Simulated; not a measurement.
# ClHMoO₃: single points with varied inputs, part 2 of 2

Gaussian basis; the settings change from run to run. The steps go on from the part before.

**7. HSE06/ANO-RCC-VTZP**

Options: charge -1, multiplicity 2, D3(BJ) with three-body dispersion, relativity set to scalar.

Contents of in.yaml:

```yaml
crystal:
  periodic: [false, false, false]
  atoms:
    - {symbol: O, position_ang: [1.278837, -1.041280, 1.055464]}
    - {symbol: Mo, position_ang: [0.301851, -0.293822, -0.072322]}
    - {symbol: O, position_ang: [-0.647082, -1.464848, -0.789512]}
    - {symbol: O, position_ang: [-0.764708, 0.964392, 0.787420]}
    - {symbol: Cl, position_ang: [1.578013, 0.690367, -1.648794]}
    - {symbol: H, position_ang: [-1.704711, 1.081091, 0.621644]}
basis:
  gaussian: {orbitals: ANO-RCC-VTZP}
total_charge: -1
magnetization: {spin_polarized: true, initial_magnetization: 1}
hamiltonian: {xc: {name: HSE06}, dispersion: d3bjatm, pseudopotentials: {relativity: scalar}}
output: {forces: true}
```

Command:

```bash
dft run in.yaml --threads 4 --pin off --events-out ev --progress --plain --max-ram 10444MiB
```

Standard output, cut to the lines that bear on the results:

```text
Functional definition: HSE06
  name "HSE06"
  cite "Heyd, Scuseria & Ernzerhof, J. Chem. Phys. 118, 8207 (2003) doi:10.1063/1.1564060"
  cite "Krukau, Vydrov, Izmaylov & Scuseria, J. Chem. Phys. 125, 224106 (2006) doi:10.1063/1.2404663"
  cite "Heyd & Scuseria, J. Chem. Phys. 120, 7274 (2004) doi:10.1063/1.1668634"
  cite "Ernzerhof & Perdew, J. Chem. Phys. 109, 3313 (1998) doi:10.1063/1.476928"
  cite "Perdew, Burke & Ernzerhof, Phys. Rev. Lett. 77, 3865 (1996) doi:10.1103/PhysRevLett.77.3865"
  parent pbe
[...]
  # The whole range is PBE's own exchange, as in plane waves. The composition of these papers is wPBEh.
[...]
1795 factors; their error is unknown
92 factors; integrals over basis functions are off by at most 4.4e-6 eV
[...]
mean field -128875.93383371 eV, -4736.1032131435 hartree, gradient 7.2e-6 eV, S^2 0.753764; 5 other end points of the search recorded, 0 dependent functions left out
[...]
reference -128875.93389656 eV, -4736.1032154531 hartree; 43, 42 occupied and 163, 164 virtual orbitals, 1795 factors
Total energy: -128876.05847968 eV, -4736.1077937985 hartree
Relativity: scalar
Atom 0 at     1.278837    -1.041280     1.055464 Å, force     1.933898    -0.308238     2.174140 eV/Å
Atom 1 at     0.301851    -0.293822    -0.072322 Å, force     0.872057    -2.106117    -0.431985 eV/Å
Atom 2 at    -0.647082    -1.464848    -0.789512 Å, force    -2.082313    -1.210461    -1.760263 eV/Å
Atom 3 at    -0.764708     0.964392     0.787420 Å, force    -2.109540     2.627402     1.247200 eV/Å
Atom 4 at     1.578013     0.690367    -1.648794 Å, force     0.952022     1.166210    -1.300589 eV/Å
Atom 5 at    -1.704711     1.081091     0.621644 Å, force     0.433875    -0.168795     0.071498 eV/Å
Dipole moment:    -0.381816     0.368631    -0.037318 e Å
```

It took 36 s on 4 threads of Arm Neoverse V1, shared host; peak memory 1.3 GiB.

Largest force 3.593 eV/Å, ⟨S²⟩ 0.754.

**8. r2SCAN50/cc-pVTZ-DK**

Set apart from the defaults: charge +1, multiplicity 2, coordinates scaled by 1.05.

Contents of in.yaml:

```yaml
crystal:
  periodic: [false, false, false]
  atoms:
    - {symbol: O, position_ang: [1.342779, -1.093344, 1.108238]}
    - {symbol: Mo, position_ang: [0.316944, -0.308513, -0.075938]}
    - {symbol: O, position_ang: [-0.679436, -1.538090, -0.828987]}
    - {symbol: O, position_ang: [-0.802944, 1.012612, 0.826791]}
    - {symbol: Cl, position_ang: [1.656913, 0.724885, -1.731234]}
    - {symbol: H, position_ang: [-1.789947, 1.135146, 0.652727]}
basis:
  gaussian: {orbitals: cc-pVTZ-DK}
total_charge: 1
magnetization: {spin_polarized: true, initial_magnetization: 1}
hamiltonian: {xc: {name: r2SCAN50}}
output: {forces: true}
```

Same command.

Standard output, cut to the lines that bear on the results:

```text
Functional definition: r2SCAN50
  name "r2SCAN50"
  cite "Bursch, Neugebauer, Ehlert & Grimme, J. Chem. Phys. 156, 134105 (2022) doi:10.1063/5.0086040"
  cite "Furness, Kaplan, Ning, Perdew & Sun, J. Phys. Chem. Lett. 11, 8208 (2020) doi:10.1021/acs.jpclett.0c02405"
  cite "Furness, Kaplan, Ning, Perdew & Sun, J. Phys. Chem. Lett. 11, 9248 (2020) doi:10.1021/acs.jpclett.0c03077"
  parent r2scan
[...]
1791 factors; their error is unknown
[...]
mean field -128872.56245029 eV, -4735.9793170879 hartree, gradient 3.0e-6 eV, S^2 1.051514; 8 other end points of the search recorded, 0 dependent functions left out
[...]
reference -128872.56246053 eV, -4735.9793174643 hartree; 42, 41 occupied and 173, 174 virtual orbitals, 1791 factors
Total energy: -128872.56246053 eV, -4735.9793174643 hartree
Relativity: scalar
Atom 0 at     1.342779    -1.093344     1.108238 Å, force    -1.421594     0.511797    -1.510820 eV/Å
Atom 1 at     0.316944    -0.308513    -0.075938 Å, force    -1.234164     2.790744    -0.261050 eV/Å
Atom 2 at    -0.679436    -1.538090    -0.828987 Å, force     1.847529     1.610233     1.452755 eV/Å
Atom 3 at    -0.802944     1.012612     0.826791 Å, force     0.544198    -2.969479    -2.514788 eV/Å
Atom 4 at     1.656913     0.724885    -1.731234 Å, force    -1.938603    -1.624934     2.431866 eV/Å
Atom 5 at    -1.789947     1.135146     0.652727 Å, force     2.202634    -0.318361     0.402037 eV/Å
Dipole moment:    -0.480680     0.016844     0.086780 e Å
```

Wall time 74 s (4 threads of Arm Neoverse V1, shared host); peak memory 1.7 GiB.

Largest force 3.929 eV/Å, ⟨S²⟩ 1.052. The spin excess of 0.30 shows a contaminated determinant.

**9. PBEsol/def2-TZVPD**

Options: multiplicity 3, atoms shaken by 0.15 Å, D3(BJ) with three-body dispersion, the search for lower states set to off.

Contents of in.yaml:

```yaml
crystal:
  periodic: [false, false, false]
  atoms:
    - {symbol: O, position_ang: [1.318266, -1.002515, 1.178210]}
    - {symbol: Mo, position_ang: [0.318813, -0.270640, -0.053667]}
    - {symbol: O, position_ang: [-0.785761, -1.618301, -0.785603]}
    - {symbol: O, position_ang: [-0.798216, 0.743551, 0.677406]}
    - {symbol: Cl, position_ang: [1.691168, 0.707291, -1.404282]}
    - {symbol: H, position_ang: [-1.839471, 1.000660, 0.455404]}
basis:
  gaussian: {orbitals: def2-TZVPD}
magnetization: {spin_polarized: true, initial_magnetization: 2}
hamiltonian: {xc: {name: PBEsol}, dispersion: d3bjatm}
scf: {lower_state_search: off}
output: {forces: true}
```

Launched as before.

Standard output, cut to the lines that bear on the results:

```text
Functional definition: PBEsol
  name "PBEsol"
  cite "Perdew et al., Phys. Rev. Lett. 100, 136406 (2008) doi:10.1103/PhysRevLett.100.136406"
  cite "Perdew, Burke & Ernzerhof, Phys. Rev. Lett. 77, 3865 (1996) doi:10.1103/PhysRevLett.77.3865"
  parent pbesol
[...]
1191 factors; their error is unknown
[...]
mean field -20488.45512026 eV, -752.9368380958 hartree, gradient 3.3e-6 eV, S^2 2.010213; 0 other end points of the search recorded, 0 dependent functions left out
[...]
reference -20488.45519649 eV, -752.9368408972 hartree; 29, 27 occupied and 186, 188 virtual orbitals, 1191 factors
Total energy: -20488.52517018 eV, -752.9394123830 hartree
Atom 0 at     1.318266    -1.002515     1.178210 Å, force    -0.613686    -0.132853    -0.773508 eV/Å
Atom 1 at     0.318813    -0.270640    -0.053667 Å, force     3.809895    -5.803450    -0.889393 eV/Å
Atom 2 at    -0.785761    -1.618301    -0.785603 Å, force     0.594059     0.284490     0.316897 eV/Å
Atom 3 at    -0.798216     0.743551     0.677406 Å, force    -7.252190     5.032692     2.610557 eV/Å
Atom 4 at     1.691168     0.707291    -1.404282 Å, force     1.106005     1.069224    -1.551337 eV/Å
Atom 5 at    -1.839471     1.000660     0.455404 Å, force     2.355918    -0.450103     0.286784 eV/Å
Dipole moment:    -0.412033     0.460770    -0.042046 e Å
Checks for a lower state left out: stability, starts, cluster_reference, orbital_swaps, neighbouring_geometries, increment
```

Wall time 3.5 s (4 threads of Arm Neoverse V1, shared host); peak memory 0.31 GiB.

Largest force 9.205 eV/Å, dipole 2.98 D, ⟨S²⟩ 2.010.

**10. PBE/x2c-TZVPPall**

This run has a grid of angular degree 23, D3(BJ) dispersion, relativity set to scalar.

Contents of in.yaml:

```yaml
crystal:
  periodic: [false, false, false]
  atoms:
    - {symbol: O, position_ang: [1.278837, -1.041280, 1.055464]}
    - {symbol: Mo, position_ang: [0.301851, -0.293822, -0.072322]}
    - {symbol: O, position_ang: [-0.647082, -1.464848, -0.789512]}
    - {symbol: O, position_ang: [-0.764708, 0.964392, 0.787420]}
    - {symbol: Cl, position_ang: [1.578013, 0.690367, -1.648794]}
    - {symbol: H, position_ang: [-1.704711, 1.081091, 0.621644]}
basis:
  gaussian: {orbitals: x2c-TZVPPall, final_grid: {core_spheres: 8, valence_spheres: 7, degree: 23}}
hamiltonian: {xc: {name: PBE}, dispersion: d3bj, pseudopotentials: {relativity: scalar}}
output: {forces: true}
```

The command is unchanged.

Standard output, cut to the lines that bear on the results:

```text
Functional definition: PBE
  name "PBE"
  cite "Perdew, Burke & Ernzerhof, Phys. Rev. Lett. 77, 3865 (1996) doi:10.1103/PhysRevLett.77.3865"
  parent pbe
[...]
1340 factors; their error is unknown
[...]
mean field -128876.08403175 eV, -4736.1087328195 hartree, gradient 5.0e-5 eV, S^2 0.000000; 0 other end points of the search recorded, 0 dependent functions left out
[...]
reference -128876.08409990 eV, -4736.1087353240 hartree; 42, 42 occupied and 186, 186 virtual orbitals, 1340 factors
Total energy: -128876.24365631 eV, -4736.1145989139 hartree
Relativity: scalar
Atom 0 at     1.278837    -1.041280     1.055464 Å, force     0.840889    -0.635832     0.985542 eV/Å
Atom 1 at     0.301851    -0.293822    -0.072322 Å, force     0.153656     0.996269    -0.517097 eV/Å
Atom 2 at    -0.647082    -1.464848    -0.789512 Å, force    -0.796325    -0.993478    -0.595857 eV/Å
Atom 3 at    -0.764708     0.964392     0.787420 Å, force     0.048162     0.440498     0.457345 eV/Å
Atom 4 at     1.578013     0.690367    -1.648794 Å, force     0.191028     0.147992    -0.227362 eV/Å
Atom 5 at    -1.704711     1.081091     0.621644 Å, force    -0.437410     0.044552    -0.102570 eV/Å
Dipole moment:    -0.419996     0.371042    -0.022416 e Å
```

It took 2.3 s on 4 threads of Arm Neoverse V1, shared host; peak memory 0.35 GiB.

Largest force 1.443 eV/Å, dipole 2.69 D.

**11. All runs side by side**

| level | charge | multiplicity | geometry | functions | energy (eV) | time |
| --- | --- | --- | --- | --- | --- | --- |
| wB97X-V/cc-pVTZ-DK | 0 | 1 | relaxed | 215 | -128882.505 | 11 s |
| B3LYP/def2-TZVPD | 0 | 1 | relaxed | 215 | -20545.319 | 11 s |
| B97M-V/def2-TZVP | 0 | 1 | relaxed | 176 | -20539.573 | 7 s |
| wB97X/ANO-RCC-VTZP | 0 | 1 | relaxed | 206 | -128895.258 | 20 s |
| rPW86-PBE/def2-mTZVPP | 1 | 2 | relaxed | 137 | -20557.957 | 78 s |
| HSE06/ANO-RCC-VTZP | -1 | 2 | relaxed | 206 | -128876.058 | 36 s |
| r2SCAN50/cc-pVTZ-DK | 1 | 2 | scaled | 215 | -128872.562 | 74 s |
| PBEsol/def2-TZVPD | 0 | 3 | shaken | 215 | -20488.525 | 3.5 s |
| PBE/x2c-TZVPPall | 0 | 1 | relaxed | 228 | -128876.244 | 2.3 s |

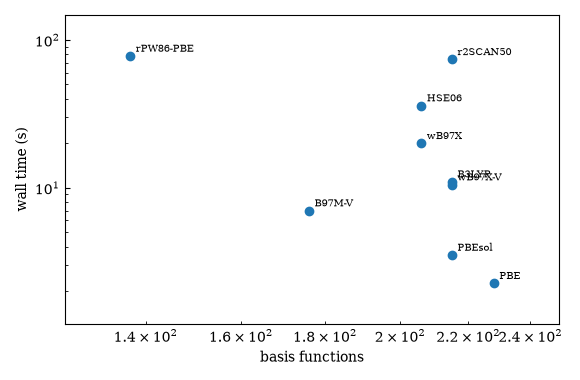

Wall time against the number of basis functions (shared host).

**12. Results**

The summary covers parts 1 to 2.

```
                                         quantity                        value
                                             runs                            9
                                         quickest      PBE/x2c-TZVPPall, 2.3 s
                                          slowest  rPW86-PBE/def2-mTZVPP, 78 s
spread of total energies, same state and geometry                  108355.7 eV
                  dipole, same state and geometry               2.69 to 2.79 D
```

rPW86-PBE/def2-mTZVPP took 35 times as long as PBE/x2c-TZVPPall. The jobs differ in tasks and options as well as level. The totals spread over 108356 eV; they can't be compared across methods or bases. Some of these runs are scalar-relativistic and others not, which shifts the totals of all-electron atoms past neon by eV; core potentials, where a basis has them, take the core out of the total altogether. At the PBE0-D4/def2-TZVP geometry and in the same state, runs without warnings or point charges leave forces up to 1.44 eV/Å (PBE/x2c-TZVPPall). At that geometry and state the dipole changes by 4 % between the lowest and highest value.
